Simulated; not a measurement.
**ZrAlN3: from a guess to a relaxed structure**

Where does this trial cell of ZrAlN3 go when cell and atoms are let free?

Computed with an electronic-structure code (DFT PBE, scalar-relativistic, plane waves, PAW, unless a step's input says otherwise).

### Step 1. The system as given

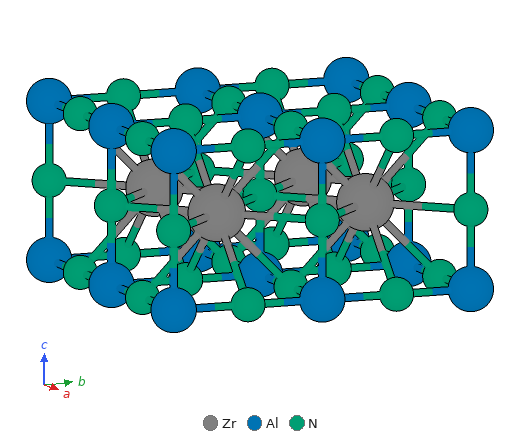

Start, viewed slightly off an axis; zirconium grey, aluminium blue, nitrogen teal. 2×2×1 cells are drawn. Atoms on the faces are drawn again on the opposite ones.

Structure file:

```cif
data_structure
_symmetry_space_group_name_H-M 'Pm-3m'
_symmetry_Int_Tables_number 221
_cell_length_a 3.7160
_cell_length_b 3.7160
_cell_length_c 3.7160
_cell_angle_alpha 90.000
_cell_angle_beta 90.000
_cell_angle_gamma 90.000
_cell_volume 51.31
loop_
_atom_site_label
_atom_site_type_symbol
_atom_site_symmetry_multiplicity
_atom_site_Wyckoff_symbol
_atom_site_fract_x
_atom_site_fract_y
_atom_site_fract_z
_atom_site_occupancy
Zr1 Zr 1 b 0.50000 0.50000 0.50000 1
Al1 Al 1 a 0.00000 0.00000 0.00000 1
N1 N 3 d 0.50000 0.00000 0.00000 1
```

Recipe of the guess: species swapped into a database cell of SrCuO3 (Pm-3m, No. 221), with Zr on the Sr sites, Al on the Cu sites and N on the O sites. Its size is a rough estimate.

### Step 2. The guess as it stands, on a coarse mesh

input.yaml reads:

```yaml
crystal:
  lattice:
    - [3.71600316, 0.0, 0.0]
    - [0.0, 3.71600316, 0.0]
    - [0.0, 0.0, 3.71600316]
  atoms:
    - { symbol: Zr, position: [0.5, 0.5, 0.5] }
    - { symbol: Al, position: [0.0, 0.0, 0.0] }
    - { symbol: "N", position: [0.5, 0.0, 0.0] }
    - { symbol: "N", position: [0.0, 0.5, 0.0] }
    - { symbol: "N", position: [0.0, 0.0, 0.5] }
basis:
  ecutwfc: 420
kpoints:
  mp_grid: { grid: [6, 6, 6] }
hamiltonian:
  xc: pbe
scf:
  occupations: { method: gaussian, width: 0.1 }
  lower_state_search: "off"
output:
  forces: true
  stress: true
  eigenvalues: true
```

Run with:

```bash
dft run input.yaml --threads 1 --pin off --max-ram 2560MiB --backend cpu --events-out ev --progress --plain --runs-dir out
```

Log, shortened:

```text
Warning: RAYON_NUM_THREADS=1 ignored (pool sized by the plan → 1); use --threads N
[...]
Pseudopotentials: kind: paw
Pseudopotential: Zr, paw, valence charge 12, recommended cutoff 420 eV (normal), Zr.paw
Pseudopotential: Al, paw, valence charge 3, recommended cutoff 420 eV (normal), Al.paw
Pseudopotential: N, paw, valence charge 5, recommended cutoff 420 eV (normal), N.paw
Functional definition: PBE
[...]
Crystal: 5 atoms, lattice volume = 51.313 Å³
Basis set: ecut = 420 eV, 1021 PW (Γ), exchange–correlation on 50×50×50 points (8 copies of the dense FFT grid, shifted against one another)
Bands: 20, of which v1, the nominal top of the filled ones, is band 15 counted from 1 (14 counted from 0)
Symmetry: 48 space group operations
Space group: Pm-3m (ITA 221), of the structure as read, at distance tolerance 3.7e-5 Å
k-points: 20 of 216
[...]
SCF iter   1: F=—  HF=-5874.118736 eV  |F-HF|=—  |Δ(HF+E_count)|=         —  Δρ=5.44e-3  dr2=7.39e-3  ethr=1.77e-3  ⟨swp⟩=6.5  Hψ=2000  notcnv=0
[...]
SCF iter   6: F=-5874.116384 eV  HF=-5874.116384 eV  |F-HF|=3.85e-10  |Δ(HF+E_count)|=   2.06e-8  Δρ=4.40e-6  dr2=4.66e-9  ethr=3.33e-10  ⟨swp⟩=5.0  Hψ=1508  notcnv=0
[...]
SCF converged after 6 iterations
Free energy (F): -5874.116384 eV
[...]
E sigma→0 (E₀):  -5874.108977 eV
Entropy (-TS):   -0.014814 eV (-2.963 meV/atom)
Fermi energy:    12.157439 eV
[...]
--- Forces (eV/Å), atoms counted from 1 ---
  atom   1  Zr     0.00000000    -0.00000000    -0.00000000
  atom   2  Al    -0.00000000    -0.00000000     0.00000000
  atom   3  N      0.00000000    -0.00000000    -0.00000000
  atom   4  N      0.00000000    -0.00000000     0.00000000
  atom   5  N      0.00000000    -0.00000000    -0.00000000
[...]
--- Stress (GPa, compression-positive) ---
        0.182371       0.000000       0.000000
        0.000000       0.182371       0.000000
        0.000000       0.000000       0.182371
  P = ⅓ Tr σ = 0.1824 GPa (1.824 kbar)
--- Band table (eV; the first three rows and the last of 20) ---
  k-point 0: bands = ["-37.9132", "-15.7508", "-15.7508", "-15.7508", "-4.3105", "-0.1106", "-0.1106", "6.9656", "6.9656", "6.9656", "11.4553", "11.4553", "11.4553", "12.7115", "12.7115", "12.7115", "12.8467", "12.8467", "13.7567", "13.7567"]
[...]
```

It took 1.3 s on 1 thread of Intel Xeon at 2.70GHz, shared host; peak memory 0.34 GiB.

The probe gives pressure 0.2 GPa, largest force 0.00 eV/Å, gap on this mesh none (metal). The coarse relaxation is skipped.

### Step 3. Spin check on a coarse mesh

input.yaml, as its differences from that of step 2:

```diff
@@ -6,3 +6,3 @@
   atoms:
-    - { symbol: Zr, position: [0.5, 0.5, 0.5] }
+    - { symbol: Zr, position: [0.5, 0.5, 0.5], spin: 1.0 }
     - { symbol: Al, position: [0.0, 0.0, 0.0] }
@@ -24 +24,4 @@
   eigenvalues: true
+  populations: true
+magnetization:
+  spin_polarized: true
```

Run with:

```bash
dft run input.yaml --threads 1 --pin off --max-ram 2560MiB --backend cpu --events-out ev --progress --plain --runs-dir out
```

Log, shortened:

```text
[...]
SCF converged after 15 iterations
Magnetization: -0.0000 μB (15.0000 up, 15.0000 down)
Absolute magnetization: 0.0000 μB (∫|ρ↑−ρ↓|, with the PAW one-centre terms)
Spin contamination: 0.0000 ħ² per cell (⟨S²⟩ above its minimum at these occupations)
Per-site moments (μB) at R_I (Å): [(1.186131804685345e-6, 1.0838895512554887), (-1.2360690494516962e-8, 0.76642565175), (-2.8809834192802867e-6, 0.76642565175), (-2.880983419358982e-6, 0.76642565175), (-2.8809834192874153e-6, 0.76642565175)]
Free energy (F): -5874.116384 eV
[...]
E sigma→0 (E₀):  -5874.108977 eV
Entropy (-TS):   -0.014814 eV (-2.963 meV/atom)
Fermi energy:    12.157455 eV
[...]
--- Forces (eV/Å), atoms counted from 1 ---
  atom   1  Zr     0.00000000    -0.00000000    -0.00000000
  atom   2  Al    -0.00000000     0.00000000     0.00000000
  atom   3  N     -0.00000000    -0.00000000    -0.00000000
  atom   4  N      0.00000000     0.00000000    -0.00000000
  atom   5  N      0.00000000     0.00000000     0.00000000
[...]
--- Stress (GPa, compression-positive) ---
        0.182437       0.000000       0.000000
        0.000000       0.182437       0.000000
        0.000000       0.000000       0.182437
  P = ⅓ Tr σ = 0.1824 GPa (1.824 kbar)
--- Band table (eV; the first three rows and the last of 40) ---
  k-point 0 ↑: bands = ["-37.9132", "-15.7508", "-15.7508", "-15.7508", "-4.3105", "-0.1106", "-0.1106", "6.9656", "6.9656", "6.9656", "11.4553", "11.4553", "11.4553", "12.7115", "12.7115", "12.7115", "12.8467", "12.8467", "13.7568", "13.7568", "13.7568"]
[...]
--- Löwdin populations: 5 sites ---
  site symbol       q [e]    m [muB]
     0     Zr     10.5820     0.0000
     1     Al      2.1205     0.0000
     2      N      5.7027    -0.0000
     3      N      5.7027    -0.0000
     4      N      5.7027    -0.0000
  spilling = 0.006313 (of n_electrons = 30.000000)
```

Wall time 4.8 s (1 thread of Intel Xeon at 2.70GHz, shared host); peak memory 0.35 GiB.

Per atom:

| atom | Löwdin electrons |
| --- | --- |
| Zr1 | 10.58 |
| Al2 | 2.12 |
| N3 | 5.70 |
| N4 | 5.70 |
| N5 | 5.70 |

The Löwdin counts miss 0.19 of the 30 electrons, which the atomic orbitals do not span, so they are no charges.

The same cell is solved with trial moments on Zr. The largest site moment that stays is 0.00 μB and the cell's total 0.00 μB. The workflow keeps spin only above 0.25 μB on a site, so the next run goes without spin.

### Step 4. Relaxation on the finer mesh

input.yaml reads:

```yaml
crystal:
  lattice:
    - [3.71600316, 0.0, 0.0]
    - [0.0, 3.71600316, 0.0]
    - [0.0, 0.0, 3.71600316]
  atoms:
    - { symbol: Zr, position: [0.5, 0.5, 0.5] }
    - { symbol: Al, position: [0.0, 0.0, 0.0] }
    - { symbol: "N", position: [0.5, 0.0, 0.0] }
    - { symbol: "N", position: [0.0, 0.5, 0.0] }
    - { symbol: "N", position: [0.0, 0.0, 0.5] }
basis:
  ecutwfc: 420
kpoints:
  mp_grid: { grid: [10, 10, 10] }
hamiltonian:
  xc: pbe
scf:
  occupations: { method: gaussian, width: 0.1 }
output:
  forces: true
  stress: true
  eigenvalues: true
relax:
  adjacent_minimum: "off"
  f_tol: 0.01
  max_steps: 80
  cell: { stress_tol: 0.05 }
```

Run with:

```bash
dft run input.yaml --threads 1 --pin off --max-ram 2560MiB --backend cpu --events-out ev --progress --plain --runs-dir out
```

Log, shortened:

```text
Warning: RAYON_NUM_THREADS=1 ignored (pool sized by the plan → 1); use --threads N
[...]
[... 5 set-up lines as earlier in the session ...]
[...]
Crystal: 5 atoms, lattice volume = 51.313 Å³
Basis set: ecut = 420 eV, 1021 PW (Γ), exchange–correlation on 50×50×50 points (8 copies of the dense FFT grid, shifted against one another)
Bands: 20, of which v1, the nominal top of the filled ones, is band 15 counted from 1 (14 counted from 0)
[... 2 set-up lines as earlier in the session ...]
k-points: 56 of 1000
[...]
  k-point 0: bands = ["-37.8991", "-15.7380", "-15.7380", "-15.7380", "-4.3214", "-0.1237", "-0.1237", "6.9516", "6.9516", "6.9516", "11.4459", "11.4459", "11.4459", "12.6957", "12.6957", "12.6957", "12.8521", "12.8521", "13.7634", "13.7634"]
[...]
--- Relaxed structure (2 steps of the walk, 2 accepted, 1 SCFs on fresh bases) ---
  F+E_penalty+E_count = -5874.11251233 eV   max|allowed force component| = 2.169e-30 eV/Å   (the final SCF, on the basis selected at the relaxed cell)
  cell:  # Å, volume = 51.3361 Å³
    - [3.7165595529963014, 8.024708101613482e-36, -8.024708101613482e-36]
    - [0.0, 3.7165595529963014, 0.0]
    - [-8.024708101613482e-36, 0.0, 3.7165595529963014]
  atoms:
    - { symbol: Zr, position: [0.5, 0.5, 0.5] }
    - { symbol: Al, position: [-5.182799533429986e-36, -1.1877248930777057e-36, 1.0797499027979157e-37] }
    - { symbol: N, position: [0.5, -2.26747479587562e-36, 1.0797499027979184e-37] }
    - { symbol: N, position: [1.317294881413455e-35, 0.5, 1.0797499027979157e-37] }
    - { symbol: N, position: [1.2956998833574974e-36, 9.717749125181226e-37, 0.5] }
```

Run time: 11 s. Hardware: 1 thread of Intel Xeon at 2.70GHz, shared host; peak memory 0.39 GiB.

Step by step:

```
step  energy from step 1 (eV/cell)  largest force component (eV/Å)  pressure (GPa)  volume (Å³)
   1                        0.0000                          0.0000            0.14        51.31
   2                        0.0001                          0.0000            0.05        51.34
   3                        0.0000                          0.0000            0.05        51.34
```

Step 1 is the start. Step 3 repeats the geometry before it on a plane-wave basis chosen anew for that cell, so its energy need not be comparable with the rows above.

|  | before | after | change |
| --- | --- | --- | --- |
| a (Å) | 3.716 | 3.717 | 0.0 % |
| b (Å) | 3.716 | 3.717 | 0.0 % |
| c (Å) | 3.716 | 3.717 | 0.0 % |
| volume (Å³/atom) | 10.26 | 10.27 | 0.0 % |
| shortest distance (Å) | 1.858 | 1.858 | 0.0 % |
| space group (0.01 Å) | Pm-3m | Pm-3m | same |

Forces and stress were held to the start's 48 operations: a distortion of lower symmetry was not tested.

### Step 5. The same system, input altered

input.yaml reads:

```yaml
crystal:
  lattice:
    - [3.716559553, 0.0, 0.0]
    - [0.0, 3.716559553, 0.0]
    - [0.0, 0.0, 3.716559553]
  atoms:
    - { symbol: Zr, position: [0.5, 0.5, 0.5] }
    - { symbol: Al, position: [0.0, 0.0, 0.0] }
    - { symbol: "N", position: [0.5, 0.0, 0.0] }
    - { symbol: "N", position: [0.0, 0.5, 0.0] }
    - { symbol: "N", position: [0.0, 0.0, 0.5] }
basis:
  ecutwfc: 420
kpoints:
  mp_grid: { grid: [10, 10, 10] }
hamiltonian:
  xc: pbe
scf:
  max_iter: 50
output:
  forces: true
  eigenvalues: true
  stress: true
```

Run with:

```bash
dft run input.yaml --threads 1 --pin off --max-ram 2560MiB --backend cpu --events-out ev --progress --plain --runs-dir out
```

Log:

```text
Error: YAML parse error: `scf.occupations.method` is required: fixed only where the cell keeps a band gap throughout the run, explicit beside scf.occupations.values (under evaluate: without them), else a smearing such as fermi_dirac (scf.occupations.width is optional; its entry in the input reference gives the default)
```

Run time: 0.03 s. Hardware: 1 thread of Intel Xeon at 2.70GHz, shared host; peak memory 0.027 GiB.

### Step 6. Why it ended so

Nothing was computed: the input was turned down at the start. Its message: «`scf.occupations.method` is required: fixed only where the cell keeps a band gap throughout the run, explicit beside scf.occupations.values (under evaluate: without them) ...»

In the input, scf.occupations.method is missing; scf.occupations.width is missing. A required setting is missing, and the program won't guess it.

Fix: set scf.occupations.method to gaussian and scf.occupations.width to 0.1.

### Step 7. Outcome

| quantity | value |
| --- | --- |
| symmetry at the end (tolerance 0.05 Å) | space group Pm-3m (No. 221) |
| conventional cell | a = 3.717 Å, b = 3.717 Å, c = 3.717 Å, α = 90.00°, β = 90.00°, γ = 90.00° |
| volume | 10.27 Å³/atom |
| energy over the elements (uncorrected; H, N, O, F and Cl as molecules) | -0.14 eV/atom |
| gap on the mesh | none (metal) |

In words: The space group Pm-3m (No. 221) is kept, at nearly the size of the first guess. A negative formation energy is needed for stability but isn't enough; other structures and compounds were not set against it here. No finished test with a distortion of lower symmetry is shown, so the end may be a saddle point. Other magnetic orders were not searched.
